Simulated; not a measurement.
Geometry relaxation of GaN (part 1 of 3)

System: GaN (Fmm2, 2 atoms in the cell).
Method: DFT PBE, scalar-relativistic, plane waves, PAW, no spin polarisation.

The structure was made by swapping elements on the sites of another compound; it need not be a known phase. It belongs to a series of runs on one base structure; here: B -> Ga on all its sites, cell and atoms relaxed.

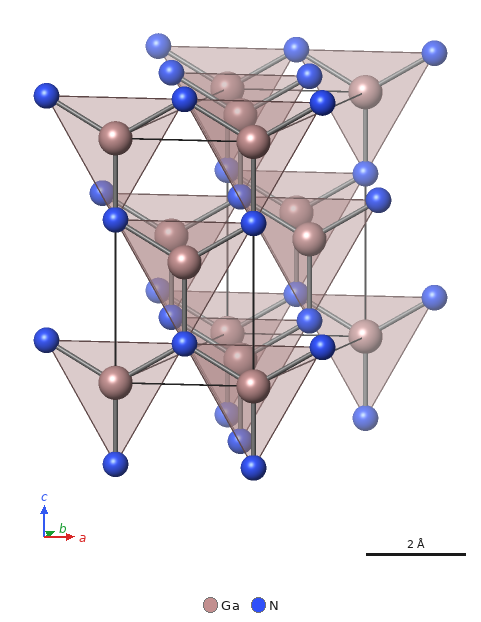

The starting structure (polyhedral view of the cell 4 times as large as that of the calculation, set on its symmetry axes, seen slightly off an axis; polyhedra are completed across the faces of the cell).

**Key numbers**

```json
{"quantity": "outcome", "value": "converged"}
{"quantity": "space group (tolerance 0.01 Å)", "value": "Fmm2 (42)"}
{"quantity": "electrons treated", "value": "18"}
{"quantity": "free energy", "value": "−4167.2302 eV"}
{"quantity": "Fermi energy", "value": "5.743 eV"}
{"quantity": "gap on the k-point mesh", "value": "1.20 eV"}
{"quantity": "pressure", "value": "−0.11 GPa"}
{"quantity": "final volume", "value": "32.63 Å³"}
{"quantity": "largest force (length of the vector) at the end", "value": "0.012 eV/Å"}
{"quantity": "final cell", "value": "a = 4.576 Å, b = 3.209 Å, c = 3.983 Å, α = 78.21°, β = 43.35°, γ = 58.43°"}
{"quantity": "hardware", "value": "1 thread of Intel Xeon (Granite Rapids), 64 GiB of memory available, shared host"}
{"quantity": "wall time", "value": "42 s"}
{"quantity": "peak memory", "value": "0.41 GiB"}
```

**Input file**
```yaml
crystal:
  lattice:
    - [0.0, 4.8433057235, 2.4924789197]
    - [1.4391785378, 0.0, 2.4924789197]
    - [1.4391785378, 4.8433057235, 0.0]
  atoms:
    - { symbol: Ga, position: [2.44565e-05, 2.44565e-05, 0.9999755435] }
    - { symbol: "N", position: [0.6666755335, 0.6666755335, 0.3333244665] }
basis:
  ecutwfc: 420
kpoints:
  mp_grid: { grid: [8, 8, 8] }
hamiltonian:
  xc: pbe
scf:
  occupations: { method: gaussian, width: 0.1 }
output:
  forces: true
  stress: true
  eigenvalues: true
relax:
  adjacent_minimum: "off"
  f_tol: 0.05
  max_steps: 60
  cell: { stress_tol: 0.5 }
```

Launched with:
```bash
dft run input.yaml --threads 1 --pin off --max-ram 2560MiB --backend cpu --events-out ev --progress --plain --runs-dir out
```

**The program's output**
```
Engine: dft, x86_64-unknown-linux-gnu
Pseudopotentials: kind: paw
Pseudopotential: Ga, paw, valence charge 13, recommended cutoff 420 eV (normal), Ga.paw
Pseudopotential: N, paw, valence charge 5, recommended cutoff 420 eV (normal), N.paw
Functional definition: PBE
  parameter kappa = 0.804
  parameter beta = 0.06672455060314922
  exchange = pbe_x(kappa = kappa, mu = beta*pi^2/3)
  correlation = pbe_c(beta = beta)
Crystal: 2 atoms, lattice volume = 34.747 Å³
Basis set: ecut = 420 eV, 689 PW (Γ), exchange–correlation on 80×40×72 points (8 copies of the dense FFT grid, shifted against one another)
Bands: 13, of which v1, the nominal top of the filled ones, is band 9 counted from 1 (8 counted from 0)
Symmetry: 4 space group operations
Space group: Fmm2 (ITA 42), of the structure as read, at distance tolerance 3.3e-5 Å
k-points: 95 of 512 (time reversal used)
Non-local potential: Ga, projectors of the file, l = 0: 2, l = 1: 2, l = 2: 3, l = 3: 1
Non-local potential: N, projectors of the file, l = 0: 2, l = 1: 2, l = 2: 1
PAW form: soft (Blöchl's): semilocal exchange-correlation on the pseudo side does not see the compensation charge
PAW one-centre angular grid: Ga, 590 points (default); XC on 64 Gauss nodes
PAW one-centre angular grid: N, 110 points (default); XC on 64 Gauss nodes
Initial density: superposition of atomic densities (neutral atoms: chi_scale 0, normalization atom), corrected by the library's trained network
Initial wavefunctions: pseudopotential atomic-orbital guess
Functional: x = pbe(κ = 0.804, μ = 0.2195149727645171), c = pbe(β = 0.06672455060314922)
SCF iter   1: F=—  HF=-4165.520724 eV  |F-HF|=—  |Δ(HF+E_count)|=         —  Δρ=5.64e-3  dr2=8.36e-3  ethr=1.77e-3  ⟨swp⟩=5.2  Hψ=6700  notcnv=0
preconditioner: auto → none  [insulator: Δε(μ)=1.986 eV  Ē_g=18.647 eV  σ=0.100 eV  W_gap=1.00  n_scr=2 (ndim 8)  ℏωp=26.7 eV  f_vac=0.348  D(μ)=0.00/eV (n_scr^D=0)  ε∞_Penn≈3.1]
SCF iter   2: F=—  HF=-4165.519111 eV  |F-HF|=—  |Δ(HF+E_count)|=   1.61e-3  Δρ=2.29e-3  dr2=1.27e-3  ethr=4.64e-5  ⟨swp⟩=2.4  Hψ=2875  notcnv=0
SCF iter   3: F=—  HF=-4165.519180 eV  |F-HF|=—  |Δ(HF+E_count)|=   6.88e-5  Δρ=1.33e-3  dr2=5.50e-4  ethr=7.05e-6  ⟨swp⟩=2.0  Hψ=2090  notcnv=0
SCF iter   4: F=—  HF=-4165.519023 eV  |F-HF|=—  |Δ(HF+E_count)|=   1.57e-4  Δρ=2.13e-4  dr2=6.79e-6  ethr=3.06e-6  ⟨swp⟩=2.8  Hψ=2090  notcnv=0
SCF iter   5: F=—  HF=-4165.519037 eV  |F-HF|=—  |Δ(HF+E_count)|=   1.39e-5  Δρ=8.85e-5  dr2=1.12e-6  ethr=3.77e-8  ⟨swp⟩=2.0  Hψ=2087  notcnv=0
SCF iter   6: F=—  HF=-4165.519036 eV  |F-HF|=—  |Δ(HF+E_count)|=   9.57e-7  Δρ=1.97e-5  dr2=1.32e-7  ethr=6.21e-9  ⟨swp⟩=2.0  Hψ=2090  notcnv=0
SCF iter   7: F=-4165.519036 eV  HF=-4165.519036 eV  |F-HF|=1.15e-9  |Δ(HF+E_count)|=   4.17e-8  Δρ=9.43e-6  dr2=1.27e-8  ethr=5.56e-10  ⟨swp⟩=4.5  Hψ=4816  notcnv=0
SCF 1 converged in 7 iterations: F = -4165.519036 eV  dr2 = 1.27e-8
  greatest PAW one-centre occupation: 0.996 electrons in one spin orbital (limit 2), on the Ga atom at site 0 (counted from 0), in its partial waves of l = 2
relax step   1: F+E_penalty+E_count = -4165.51903551 eV  Δ(F+E_penalty+E_count) = +0.000e0 eV  max|allowed force component| = 3.012e-3 eV/Å  Δτ_max = 0.0000 Å  P = +53.108 GPa  Ω = 34.747 Å³  (7 SCF iters, dr2 threshold 1.00e-7 eV, accepted)
Crystal: 2 atoms, lattice volume = 38.200 Å³
Basis set: ecut = 420 eV, 737 PW (Γ), exchange–correlation on 80×40×72 points (8 copies of the dense FFT grid, shifted against one another)
Initial density: handed on by an earlier stage of this run
Initial wavefunctions: those handed on with the density
iter 1 solved again at ethr=2.29e-3 eV; its pass at ethr=3.10e-3 eV (dr2=4.12e-1 eV) is discarded
SCF iter   1: F=—  HF=-4166.827441 eV  |F-HF|=—  |Δ(HF+E_count)|=         —  Δρ=3.00e-2  dr2=4.13e-1  ethr=2.29e-3  ⟨swp⟩=1.0  Hψ=9877  notcnv=0
preconditioner: auto → none  [insulator: Δε(μ)=1.560 eV  Ē_g=17.704 eV  σ=0.100 eV  W_gap=1.00  n_scr=4 (ndim 8)  ℏωp=25.5 eV  f_vac=0.365  D(μ)=0.00/eV (n_scr^D=0)  ε∞_Penn≈3.1]
SCF iter   2: F=—  HF=-4166.745653 eV  |F-HF|=—  |Δ(HF+E_count)|=   8.18e-2  Δρ=1.88e-2  dr2=1.15e-1  ethr=2.29e-3  ⟨swp⟩=2.8  Hψ=2554  notcnv=0
SCF iter   3: F=—  HF=-4166.713453 eV  |F-HF|=—  |Δ(HF+E_count)|=   3.22e-2  Δρ=3.97e-3  dr2=2.14e-3  ethr=6.41e-4  ⟨swp⟩=2.1  Hψ=2484  notcnv=0
SCF iter   4: F=—  HF=-4166.713594 eV  |F-HF|=—  |Δ(HF+E_count)|=   1.41e-4  Δρ=7.48e-4  dr2=1.50e-4  ethr=1.19e-5  ⟨swp⟩=2.0  Hψ=1978  notcnv=0
SCF iter   5: F=—  HF=-4166.713451 eV  |F-HF|=—  |Δ(HF+E_count)|=   1.42e-4  Δρ=1.65e-4  dr2=9.27e-6  ethr=8.34e-7  ⟨swp⟩=2.0  Hψ=2106  notcnv=0
SCF iter   6: F=—  HF=-4166.713460 eV  |F-HF|=—  |Δ(HF+E_count)|=   8.16e-6  Δρ=5.67e-5  dr2=1.23e-6  ethr=5.15e-8  ⟨swp⟩=2.0  Hψ=2090  notcnv=0
SCF iter   7: F=-4166.713459 eV  HF=-4166.713459 eV  |F-HF|=2.69e-8  |Δ(HF+E_count)|=   1.81e-7  Δρ=9.48e-6  dr2=4.04e-8  ethr=1.11e-9  ⟨swp⟩=6.9  Hψ=6642  notcnv=0
SCF 2 converged in 7 iterations: F = -4166.713459 eV  dr2 = 4.04e-8
relax step   2: F+E_penalty+E_count = -4166.71345936 eV  Δ(F+E_penalty+E_count) = -1.194e0 eV  max|allowed force component| = 3.382e-3 eV/Å  Δτ_max = 0.0000 Å  P = +23.185 GPa  Ω = 38.200 Å³  energy of the carried Pulay correction = -6.559e-3 eV  (7 SCF iters, dr2 threshold 2.00e-7 eV, accepted)
Crystal: 2 atoms, lattice volume = 40.818 Å³
Basis set: ecut = 420 eV, 799 PW (Γ), exchange–correlation on 80×40×72 points (8 copies of the dense FFT grid, shifted against one another)
iter 1 solved again at ethr=1.17e-3 eV; its pass at ethr=3.10e-3 eV (dr2=2.11e-1 eV) is discarded
SCF iter   1: F=—  HF=-4167.179189 eV  |F-HF|=—  |Δ(HF+E_count)|=         —  Δρ=2.07e-2  dr2=2.11e-1  ethr=1.17e-3  ⟨swp⟩=1.0  Hψ=10248  notcnv=0
preconditioner: auto → none  [insulator: Δε(μ)=1.741 eV  Ē_g=17.241 eV  σ=0.100 eV  W_gap=1.00  n_scr=4 (ndim 8)  ℏωp=24.7 eV  f_vac=0.352  D(μ)=0.00/eV (n_scr^D=0)  ε∞_Penn≈3.0]
SCF iter   2: F=—  HF=-4167.143986 eV  |F-HF|=—  |Δ(HF+E_count)|=   3.52e-2  Δρ=1.44e-2  dr2=7.72e-2  ethr=1.17e-3  ⟨swp⟩=2.9  Hψ=2578  notcnv=0
SCF iter   3: F=—  HF=-4167.123649 eV  |F-HF|=—  |Δ(HF+E_count)|=   2.03e-2  Δρ=2.87e-3  dr2=1.29e-3  ethr=4.29e-4  ⟨swp⟩=2.0  Hψ=2175  notcnv=0
SCF iter   4: F=—  HF=-4167.123808 eV  |F-HF|=—  |Δ(HF+E_count)|=   1.60e-4  Δρ=5.21e-4  dr2=7.60e-5  ethr=7.14e-6  ⟨swp⟩=2.0  Hψ=2142  notcnv=0
SCF iter   5: F=—  HF=-4167.123716 eV  |F-HF|=—  |Δ(HF+E_count)|=   9.25e-5  Δρ=1.25e-4  dr2=5.70e-6  ethr=4.22e-7  ⟨swp⟩=2.9  Hψ=2698  notcnv=0
SCF iter   6: F=—  HF=-4167.123714 eV  |F-HF|=—  |Δ(HF+E_count)|=   1.17e-6  Δρ=6.13e-5  dr2=1.49e-6  ethr=3.16e-8  ⟨swp⟩=2.0  Hψ=2098  notcnv=0
SCF iter   7: F=-4167.123714 eV  HF=-4167.123714 eV  |F-HF|=1.56e-7  |Δ(HF+E_count)|=   5.13e-7  Δρ=1.86e-5  dr2=1.31e-7  ethr=1.11e-9  ⟨swp⟩=4.5  Hψ=6952  notcnv=0
SCF 3 converged in 7 iterations: F = -4167.123714 eV  dr2 = 1.31e-7
relax step   3: F+E_penalty+E_count = -4167.12371371 eV  Δ(F+E_penalty+E_count) = -4.103e-1 eV  max|allowed force component| = 4.400e-3 eV/Å  Δτ_max = 0.0001 Å  P = +6.523 GPa  Ω = 40.818 Å³  energy of the carried Pulay correction = -1.099e-2 eV  (7 SCF iters, dr2 threshold 2.00e-7 eV, accepted)
Crystal: 2 atoms, lattice volume = 39.851 Å³
Basis set: ecut = 420 eV, 779 PW (Γ), exchange–correlation on 80×40×72 points (8 copies of the dense FFT grid, shifted against one another)
iter 1 solved again at ethr=7.17e-5 eV; its pass at ethr=3.10e-3 eV (dr2=1.29e-2 eV) is discarded
SCF iter   1: F=—  HF=-4167.179322 eV  |F-HF|=—  |Δ(HF+E_count)|=         —  Δρ=6.25e-3  dr2=1.31e-2  ethr=7.17e-5  ⟨swp⟩=1.8  Hψ=10952  notcnv=0
preconditioner: auto → none  [insulator: Δε(μ)=1.682 eV  Ē_g=17.281 eV  σ=0.100 eV  W_gap=1.00  n_scr=12 (ndim 8)  ℏωp=25.0 eV  f_vac=0.306  D(μ)=0.00/eV (n_scr^D=0)  ε∞_Penn≈3.1]
SCF iter   2: F=—  HF=-4167.178154 eV  |F-HF|=—  |Δ(HF+E_count)|=   1.17e-3  Δρ=3.50e-3  dr2=5.37e-3  ethr=7.17e-5  ⟨swp⟩=2.6  Hψ=2463  notcnv=0
SCF iter   3: F=—  HF=-4167.177028 eV  |F-HF|=—  |Δ(HF+E_count)|=   1.13e-3  Δρ=1.24e-3  dr2=3.90e-4  ethr=2.98e-5  ⟨swp⟩=2.0  Hψ=1522  notcnv=0
SCF iter   4: F=—  HF=-4167.177221 eV  |F-HF|=—  |Δ(HF+E_count)|=   1.93e-4  Δρ=2.25e-4  dr2=1.20e-5  ethr=2.17e-6  ⟨swp⟩=2.6  Hψ=2098  notcnv=0
SCF iter   5: F=—  HF=-4167.177211 eV  |F-HF|=—  |Δ(HF+E_count)|=   9.45e-6  Δρ=7.78e-5  dr2=1.24e-6  ethr=6.64e-8  ⟨swp⟩=2.2  Hψ=2209  notcnv=0
SCF iter   6: F=-4167.177214 eV  HF=-4167.177214 eV  |F-HF|=4.75e-8  |Δ(HF+E_count)|=   2.08e-6  Δρ=2.10e-5  dr2=7.40e-8  ethr=1.11e-9  ⟨swp⟩=8.3  Hψ=7236  notcnv=0
SCF 4 converged in 6 iterations: F = -4167.177214 eV  dr2 = 7.40e-8
relax step   4: F+E_penalty+E_count = -4167.17721353 eV  Δ(F+E_penalty+E_count) = -5.350e-2 eV  max|allowed force component| = 1.797e-4 eV/Å  Δτ_max = 0.0005 Å  P = +2.026 GPa  Ω = 39.851 Å³  energy of the carried Pulay correction = -8.785e-3 eV  (6 SCF iters, dr2 threshold 2.00e-7 eV, accepted)
Crystal: 2 atoms, lattice volume = 38.888 Å³
iter 1 solved again at ethr=1.73e-5 eV; its pass at ethr=3.10e-3 eV (dr2=3.11e-3 eV) is discarded
SCF iter   1: F=—  HF=-4167.187449 eV  |F-HF|=—  |Δ(HF+E_count)|=         —  Δρ=3.30e-3  dr2=3.16e-3  ethr=1.73e-5  ⟨swp⟩=2.2  Hψ=11298  notcnv=0
preconditioner: auto → none  [insulator: Δε(μ)=1.550 eV  Ē_g=17.271 eV  σ=0.100 eV  W_gap=1.00  n_scr=12 (ndim 8)  ℏωp=25.3 eV  f_vac=0.282  D(μ)=0.00/eV (n_scr^D=0)  ε∞_Penn≈3.1]
SCF iter   2: F=—  HF=-4167.187432 eV  |F-HF|=—  |Δ(HF+E_count)|=   1.70e-5  Δρ=1.61e-3  dr2=1.19e-3  ethr=1.73e-5  ⟨swp⟩=2.8  Hψ=2192  notcnv=0
SCF iter   3: F=—  HF=-4167.187286 eV  |F-HF|=—  |Δ(HF+E_count)|=   1.46e-4  Δρ=7.73e-4  dr2=1.61e-4  ethr=6.62e-6  ⟨swp⟩=2.2  Hψ=1658  notcnv=0
SCF iter   4: F=—  HF=-4167.187359 eV  |F-HF|=—  |Δ(HF+E_count)|=   7.37e-5  Δρ=1.94e-4  dr2=1.07e-5  ethr=8.96e-7  ⟨swp⟩=2.5  Hψ=1828  notcnv=0
SCF iter   5: F=—  HF=-4167.187369 eV  |F-HF|=—  |Δ(HF+E_count)|=   9.50e-6  Δρ=4.53e-5  dr2=5.52e-7  ethr=5.95e-8  ⟨swp⟩=2.0  Hψ=2086  notcnv=0
SCF iter   6: F=-4167.187369 eV  HF=-4167.187369 eV  |F-HF|=5.58e-8  |Δ(HF+E_count)|=   2.36e-8  Δρ=1.32e-5  dr2=2.65e-8  ethr=1.11e-9  ⟨swp⟩=8.6  Hψ=7448  notcnv=0
SCF 5 converged in 6 iterations: F = -4167.187369 eV  dr2 = 2.65e-8
relax step   5: F+E_penalty+E_count = -4167.18736877 eV  Δ(F+E_penalty+E_count) = -1.016e-2 eV  max|allowed force component| = 8.050e-3 eV/Å  Δτ_max = 0.0001 Å  P = -0.076 GPa  Ω = 38.888 Å³  energy of the carried Pulay correction = -6.717e-3 eV  (6 SCF iters, dr2 threshold 2.00e-7 eV, accepted)
Crystal: 2 atoms, lattice volume = 38.221 Å³
Basis set: ecut = 420 eV, 751 PW (Γ), exchange–correlation on 80×40×72 points (8 copies of the dense FFT grid, shifted against one another)
iter 1 solved again at ethr=2.92e-6 eV; its pass at ethr=3.10e-3 eV (dr2=5.25e-4 eV) is discarded
SCF iter   1: F=—  HF=-4167.189688 eV  |F-HF|=—  |Δ(HF+E_count)|=         —  Δρ=1.20e-3  dr2=4.36e-4  ethr=2.92e-6  ⟨swp⟩=3.1  Hψ=10995  notcnv=0
preconditioner: auto → none  [insulator: Δε(μ)=1.517 eV  Ē_g=17.289 eV  σ=0.100 eV  W_gap=1.00  n_scr=12 (ndim 8)  ℏωp=25.5 eV  f_vac=0.269  D(μ)=0.00/eV (n_scr^D=0)  ε∞_Penn≈3.2]
SCF iter   2: F=—  HF=-4167.189753 eV  |F-HF|=—  |Δ(HF+E_count)|=   6.51e-5  Δρ=4.74e-4  dr2=7.93e-5  ethr=2.42e-6  ⟨swp⟩=2.8  Hψ=2355  notcnv=0
SCF iter   3: F=—  HF=-4167.189804 eV  |F-HF|=—  |Δ(HF+E_count)|=   5.06e-5  Δρ=3.18e-4  dr2=3.28e-5  ethr=4.40e-7  ⟨swp⟩=2.0  Hψ=2090  notcnv=0
SCF iter   4: F=—  HF=-4167.189799 eV  |F-HF|=—  |Δ(HF+E_count)|=   5.22e-6  Δρ=6.51e-5  dr2=1.74e-6  ethr=1.82e-7  ⟨swp⟩=2.0  Hψ=2017  notcnv=0
SCF iter   5: F=—  HF=-4167.189799 eV  |F-HF|=—  |Δ(HF+E_count)|=   6.66e-8  Δρ=3.19e-5  dr2=2.19e-7  ethr=9.69e-9  ⟨swp⟩=2.2  Hψ=2090  notcnv=0
SCF iter   6: F=—  HF=-4167.189799 eV  |F-HF|=—  |Δ(HF+E_count)|=   1.46e-7  Δρ=6.86e-6  dr2=1.03e-8  ethr=1.22e-9  ⟨swp⟩=2.7  Hψ=1897  notcnv=0
SCF iter   7: F=-4167.189799 eV  HF=-4167.189799 eV  |F-HF|=2.46e-10  |Δ(HF+E_count)|=   7.16e-9  Δρ=8.67e-7  dr2=1.41e-10  ethr=1.11e-11  ⟨swp⟩=7.0  Hψ=6832  notcnv=0
SCF 6 converged in 7 iterations: F = -4167.189799 eV  dr2 = 1.41e-10
relax step   6: F+E_penalty+E_count = -4167.18979897 eV  Δ(F+E_penalty+E_count) = -2.430e-3 eV  max|allowed force component| = 8.021e-3 eV/Å  Δτ_max = 0.0002 Å  P = -0.519 GPa  Ω = 38.221 Å³  energy of the carried Pulay correction = -5.328e-3 eV  (7 SCF iters, accepted)
```
